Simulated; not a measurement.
**CH₂O₂Se: single points with varied inputs**

How do the results and run time of CH₂O₂Se respond when the settings are drawn wide?

Program: an electronic-structure code, Gaussian basis. Level of theory: the settings change from run to run. These are calculated values, not measurements.

## (1) The relaxed structure

The structure was relaxed beforehand with PBE0-D4 in a triple-zeta def2 set.

SMILES `O=C(O)[SeH]`, 6 atoms, charge 0, spin multiplicity 1.

Atoms are counted from 1 here; the program's logs count them from 0.

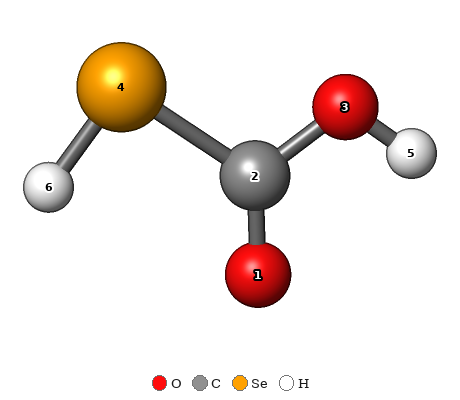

The geometry (oxygen red, carbon grey, selenium orange, hydrogen white); atoms are numbered from 1 in the order of the file.

## (2) wPBEh/def2-TZVPD

Set apart from the defaults: a point charge of -1.00 e beside it.

Input file in.yaml:

```yaml
crystal:
  periodic: [false, false, false]
  atoms:
    - {symbol: O, position_ang: [-0.276893, -0.663286, 1.138194]}
    - {symbol: C, position_ang: [0.111034, -0.154141, 0.132917]}
    - {symbol: O, position_ang: [1.322417, -0.339305, -0.405539]}
    - {symbol: Se, position_ang: [-0.872655, 1.058745, -0.986559]}
    - {symbol: H, position_ang: [1.796971, -0.952495, 0.175612]}
    - {symbol: H, position_ang: [-2.038674, 0.986383, -0.100824]}
basis:
  gaussian: {orbitals: def2-TZVPD, point_charges: [{charge: -1.00, position_ang: [6.349, 0.939, 0.114]}]}
hamiltonian: {xc: {name: wPBEh}}
output: {forces: true}
```

On the command line:

```bash
$ dft run in.yaml --threads 2 --pin off --events-out ev --progress --plain --max-ram 4352MiB
```

Standard output:

```text
Functional definition: wPBEh
  name "wPBEh"
  cite "Heyd, Scuseria & Ernzerhof, J. Chem. Phys. 118, 8207 (2003) doi:10.1063/1.1564060"
  cite "Krukau, Vydrov, Izmaylov & Scuseria, J. Chem. Phys. 125, 224106 (2006) doi:10.1063/1.2404663"
  cite "Heyd & Scuseria, J. Chem. Phys. 120, 7274 (2004) doi:10.1063/1.1668634"
  cite "Ernzerhof & Perdew, J. Chem. Phys. 109, 3313 (1998) doi:10.1063/1.476928"
  cite "Perdew, Burke & Ernzerhof, Phys. Rev. Lett. 77, 3865 (1996) doi:10.1103/PhysRevLett.77.3865"
  parent pbe
  parameter a = 0.25
  parameter omega = 0.11/bohr
  exchange = wpbe_x - a*pbe_x_sr(omega) + a*exact_x_sr(omega)
  correlation = pbe_c
1097 factors; their error is unknown
91 factors; integrals over basis functions are off by at most 5.1e-5 eV
mean field evaluation 1: about -70496.3892 eV, gradient 6.0e1 eV
mean field evaluation 2: about -70471.8358 eV, gradient 1.2e2 eV
mean field evaluation 4: about -70502.1990 eV, gradient 1.2e1 eV
mean field evaluation 8: about -70502.4300 eV, gradient 1.6e-1 eV
mean field evaluation 16: about -70502.7312 eV, gradient 1.4e-3 eV
mean field -70502.73115631 eV, -2590.9275815267 hartree, gradient 6.7e-5 eV, S^2 0.000000; 0 other end points of the search recorded, 0 dependent functions left out
the calculation of the forces begins
reference -70502.73121179 eV, -2590.9275835656 hartree; 29, 29 occupied and 163, 163 virtual orbitals, 1097 factors
Total energy: -70502.73121179 eV, -2590.9275835656 hartree
Atom 0 at    -0.276893    -0.663286     1.138194 Å, force    -0.218972    -0.024877     0.121362 eV/Å
Atom 1 at     0.111034    -0.154141     0.132917 Å, force     0.621197    -0.146710    -0.126336 eV/Å
Atom 2 at     1.322417    -0.339305    -0.405539 Å, force    -0.527077     0.058361     0.056128 eV/Å
Atom 3 at    -0.872655     1.058745    -0.986559 Å, force    -0.038227     0.080004    -0.074894 eV/Å
Atom 4 at     1.796971    -0.952495     0.175612 Å, force     0.240158     0.074829     0.002699 eV/Å
Atom 5 at    -2.038674     0.986383    -0.100824 Å, force    -0.032883    -0.002017     0.012535 eV/Å
Dipole moment:     0.307235    -0.002125    -0.098253 e Å
```

It took 6.5 s on 2 threads of Intel Xeon Platinum 8259CL at 2.50GHz, shared host; peak memory 0.49 GiB.

Largest force 0.651 eV/Å, dipole 1.55 D.

## (3) B3LYP5/def2-TZVPD

Options: unrestricted orbitals, density fitting with cc-pVTZ-jkfit, relativity set to scalar.

Changes to in.yaml since step 2:

```diff
@@ -10,4 +10,5 @@
 basis:
-  gaussian: {orbitals: def2-TZVPD, point_charges: [{charge: -1.00, position_ang: [6.349, 0.939, 0.114]}]}
-hamiltonian: {xc: {name: wPBEh}}
+  gaussian: {orbitals: def2-TZVPD, fitting: {mean_field: cc-pVTZ-jkfit}}
+magnetization: {spin_polarized: true, initial_magnetization: 0}
+hamiltonian: {xc: {name: B3LYP5}, pseudopotentials: {relativity: scalar}}
 output: {forces: true}
```

Same command.

Standard output:

```text
Functional definition: B3LYP5
  name "B3LYP5"
  cite "Stephens, Devlin, Chabalowski & Frisch, J. Phys. Chem. 98, 11623 (1994) doi:10.1021/j100096a001"
  cite "Becke, Phys. Rev. A 38, 3098 (1988) doi:10.1103/PhysRevA.38.3098"
  cite "Lee, Yang & Parr, Phys. Rev. B 37, 785 (1988) doi:10.1103/PhysRevB.37.785"
  cite "Vosko, Wilk & Nusair, Can. J. Phys. 58, 1200 (1980) doi:10.1139/p80-159"
  parameter a0 = 0.2
  parameter ax = 0.72
  parameter ac = 0.81
  exchange = (1 - a0 - ax)*slater_x + ax*b88_x + a0*exact_x
  correlation = (1 - ac)*vwn5_c + ac*lyp_c
504 factors; integrals over basis functions are off by at most 7.0e-1 eV
mean field evaluation 1: about -71104.6256 eV, gradient 4.6e1 eV
mean field evaluation 2: about -71076.7100 eV, gradient 9.3e1 eV
mean field evaluation 4: about -71111.3734 eV, gradient 9.6e0 eV
mean field evaluation 8: about -71111.6734 eV, gradient 1.2e-1 eV
mean field evaluation 16: about -71111.6735 eV, gradient 3.1e-5 eV
mean field -71111.67346771 eV, -2613.3057987149 hartree, gradient 3.1e-5 eV, S^2 0.000000; 0 other end points of the search recorded, 0 dependent functions left out
the calculation of the forces begins
reference -71111.67372909 eV, -2613.3058083203 hartree; 29, 29 occupied and 163, 163 virtual orbitals, 504 factors
Total energy: -71111.67372909 eV, -2613.3058083203 hartree
Relativity: scalar
Atom 0 at    -0.276893    -0.663286     1.138194 Å, force    -0.089549    -0.158504     0.292077 eV/Å
Atom 1 at     0.111034    -0.154141     0.132917 Å, force    -0.198430     0.105889    -0.022361 eV/Å
Atom 2 at     1.322417    -0.339305    -0.405539 Å, force     0.289113     0.001922    -0.196175 eV/Å
Atom 3 at    -0.872655     1.058745    -0.986559 Å, force    -0.138672     0.148297    -0.124515 eV/Å
Atom 4 at     1.796971    -0.952495     0.175612 Å, force     0.144202    -0.111225     0.066561 eV/Å
Atom 5 at    -2.038674     0.986383    -0.100824 Å, force    -0.006664     0.013620    -0.015586 eV/Å
Dipole moment:     0.139356     0.025331    -0.130257 e Å
```

Wall time 7 s (2 threads of Intel Xeon Platinum 8259CL at 2.50GHz, shared host); peak memory 0.41 GiB.

Largest force 0.349 eV/Å, dipole 0.92 D, ⟨S²⟩ 0.000.

## (4) revPBE0/6-31G

Options: coordinates scaled by 1.12, D3(BJ) dispersion.

Input file in.yaml:

```yaml
crystal:
  periodic: [false, false, false]
  atoms:
    - {symbol: O, position_ang: [-0.310121, -0.742880, 1.274777]}
    - {symbol: C, position_ang: [0.124359, -0.172638, 0.148867]}
    - {symbol: O, position_ang: [1.481107, -0.380021, -0.454203]}
    - {symbol: Se, position_ang: [-0.977374, 1.185794, -1.104946]}
    - {symbol: H, position_ang: [2.012608, -1.066795, 0.196686]}
    - {symbol: H, position_ang: [-2.283315, 1.104749, -0.112923]}
basis:
  gaussian: {orbitals: 6-31G}
hamiltonian: {xc: {name: revPBE0}, dispersion: d3bj}
```

Launched as before.

Standard output:

```text
Functional definition: revPBE0
  name "revPBE0"
  cite "Zhang & Yang, Phys. Rev. Lett. 80, 890 (1998) doi:10.1103/PhysRevLett.80.890"
  cite "Adamo & Barone, J. Chem. Phys. 110, 6158 (1999) doi:10.1063/1.478522"
  cite "Perdew, Burke & Ernzerhof, Phys. Rev. Lett. 77, 3865 (1996) doi:10.1103/PhysRevLett.77.3865"
  parameter a = 0.25
  parameter kappa = 1.245
  parameter beta = 0.06672455060314922
  exchange = (1 - a)*pbe_x(kappa = kappa, mu = beta*pi^2/3) + a*exact_x
  correlation = pbe_c(beta = beta)
593 factors; integrals over basis functions are off by at most 4.6e-4 eV
mean field evaluation 1: about -70487.3472 eV, gradient 5.3e1 eV
mean field evaluation 2: about -70446.3443 eV, gradient 1.5e2 eV
mean field evaluation 4: about -70492.5248 eV, gradient 1.2e1 eV
mean field evaluation 8: about -70492.8256 eV, gradient 9.2e-1 eV
mean field evaluation 16: about -70492.8272 eV, gradient 8.7e-5 eV
mean field -70492.82717933 eV, -2590.5636170861 hartree, gradient 1.6e-5 eV, S^2 0.000000; 0 other end points of the search recorded, 0 dependent functions left out
reference -70492.82720399 eV, -2590.5636179923 hartree; 29, 29 occupied and 31, 31 virtual orbitals, 593 factors
Total energy: -70493.05534320 eV, -2590.5720019537 hartree
```

Wall time 1.2 s (2 threads of Intel Xeon Platinum 8259CL at 2.50GHz, shared host).

## (5) rPW86-PBE/6-31G*

This run has multiplicity 3, finite nuclei, D4 dispersion, the search for lower states set to light.

Input file in.yaml:

```yaml
crystal:
  periodic: [false, false, false]
  atoms:
    - {symbol: O, position_ang: [-0.276893, -0.663286, 1.138194]}
    - {symbol: C, position_ang: [0.111034, -0.154141, 0.132917]}
    - {symbol: O, position_ang: [1.322417, -0.339305, -0.405539]}
    - {symbol: Se, position_ang: [-0.872655, 1.058745, -0.986559]}
    - {symbol: H, position_ang: [1.796971, -0.952495, 0.175612]}
    - {symbol: H, position_ang: [-2.038674, 0.986383, -0.100824]}
basis:
  gaussian: {orbitals: "6-31G*", nuclear_model: gaussian}
magnetization: {spin_polarized: true, initial_magnetization: 2}
hamiltonian: {xc: {name: rPW86-PBE}, dispersion: d4}
scf: {lower_state_search: light}
```

Same command.

Standard output:

```text
Functional definition: rPW86-PBE
  name "rPW86-PBE"
  cite "Murray, Lee & Langreth, J. Chem. Theory Comput. 5, 2754 (2009) doi:10.1021/ct900365q"
  cite "Perdew, Burke & Ernzerhof, Phys. Rev. Lett. 77, 3865 (1996) doi:10.1103/PhysRevLett.77.3865"
  parent pbe
  exchange = rpw86_x
  correlation = pbe_c
893 factors; their error is unknown
mean field evaluation 1: about -70519.8151 eV, gradient 5.3e1 eV
mean field evaluation 2: about -70324.8093 eV, gradient 1.7e2 eV
mean field evaluation 4: about -70513.9857 eV, gradient 6.4e1 eV
mean field evaluation 8: about -70526.4000 eV, gradient 2.8e1 eV
mean field evaluation 16: about -70532.3434 eV, gradient 2.3e-1 eV
mean field evaluation 32: about -70532.2937 eV, gradient 5.4e-6 eV
mean field evaluation 64: about -70531.5928 eV, gradient 3.9e0 eV
mean field -70532.29371807 eV, -2592.0139856333 hartree, gradient 5.4e-6 eV, S^2 2.001483; 8 other end points of the search recorded, 0 dependent functions left out
reference -70532.29379441 eV, -2592.0139884389 hartree; 30, 28 occupied and 54, 56 virtual orbitals, 893 factors
Total energy: -70532.42577092 eV, -2592.0188384861 hartree
```

Wall time 17 s (2 threads of Intel Xeon Platinum 8259CL at 2.50GHz, shared host); peak memory 0.26 GiB.

⟨S²⟩ 2.001.

## (6) PBE/6-31G

Options: coordinates scaled by 0.92, density fitting with cc-pVTZ-jkfit, a grid of angular degree 11, a point charge of -1.00 e beside it.

Input file in.yaml:

```yaml
crystal:
  periodic: [false, false, false]
  atoms:
    - {symbol: O, position_ang: [-0.254742, -0.610223, 1.047138]}
    - {symbol: C, position_ang: [0.102152, -0.141810, 0.122284]}
    - {symbol: O, position_ang: [1.216624, -0.312160, -0.373096]}
    - {symbol: Se, position_ang: [-0.802843, 0.974045, -0.907634]}
    - {symbol: H, position_ang: [1.653213, -0.876296, 0.161563]}
    - {symbol: H, position_ang: [-1.875580, 0.907472, -0.092758]}
basis:
  gaussian: {orbitals: 6-31G, fitting: {mean_field: cc-pVTZ-jkfit}, final_grid: {core_spheres: 5, valence_spheres: 4, degree: 11}, point_charges: [{charge: -1.00, position_ang: [5.658, 0.414, -0.224]}]}
hamiltonian: {xc: {name: PBE}}
output: {forces: true}
```

The command is unchanged.

Standard output:

```text
Functional definition: PBE
  name "PBE"
  cite "Perdew, Burke & Ernzerhof, Phys. Rev. Lett. 77, 3865 (1996) doi:10.1103/PhysRevLett.77.3865"
  parent pbe
  parameter kappa = 0.804
  parameter beta = 0.06672455060314922
  exchange = pbe_x(kappa = kappa, mu = beta*pi^2/3)
  correlation = pbe_c(beta = beta)
504 factors; integrals over basis functions are off by at most 3.5e-2 eV
mean field evaluation 1: about -70477.2172 eV, gradient 6.0e1 eV
mean field evaluation 2: about -70451.1197 eV, gradient 1.3e2 eV
mean field evaluation 4: about -70483.2844 eV, gradient 1.2e1 eV
mean field evaluation 8: about -70483.5136 eV, gradient 2.9e-1 eV
mean field evaluation 16: about -70483.5139 eV, gradient 4.5e-5 eV
mean field -70483.51387130 eV, -2590.2213593287 hartree, gradient 4.5e-5 eV, S^2 0.000000; 0 other end points of the search recorded, 0 dependent functions left out
the calculation of the forces begins
reference -70483.51390688 eV, -2590.2213606363 hartree; 29, 29 occupied and 31, 31 virtual orbitals, 504 factors
Total energy: -70483.51390688 eV, -2590.2213606363 hartree
Atom 0 at    -0.254742    -0.610223     1.047138 Å, force    -6.446881    -7.682992    15.514354 eV/Å
Atom 1 at     0.102152    -0.141810     0.122284 Å, force     0.510348     5.712933    -8.593927 eV/Å
Atom 2 at     1.216624    -0.312160    -0.373096 Å, force     4.896118     2.085350    -6.659942 eV/Å
Atom 3 at    -0.802843     0.974045    -0.907634 Å, force     0.094460     3.840139    -5.694078 eV/Å
Atom 4 at     1.653213    -0.876296     0.161563 Å, force     4.587235    -3.910714     3.040830 eV/Å
Atom 5 at    -1.875580     0.907472    -0.092758 Å, force    -3.571390     0.018705     2.351727 eV/Å
Dipole moment:     0.291913    -0.148228     0.080123 e Å
```

It took 0.45 s on 2 threads of Intel Xeon Platinum 8259CL at 2.50GHz, shared host.

Largest force 18.474 eV/Å, dipole 1.62 D.

(Part 1 of 2 ends here.)
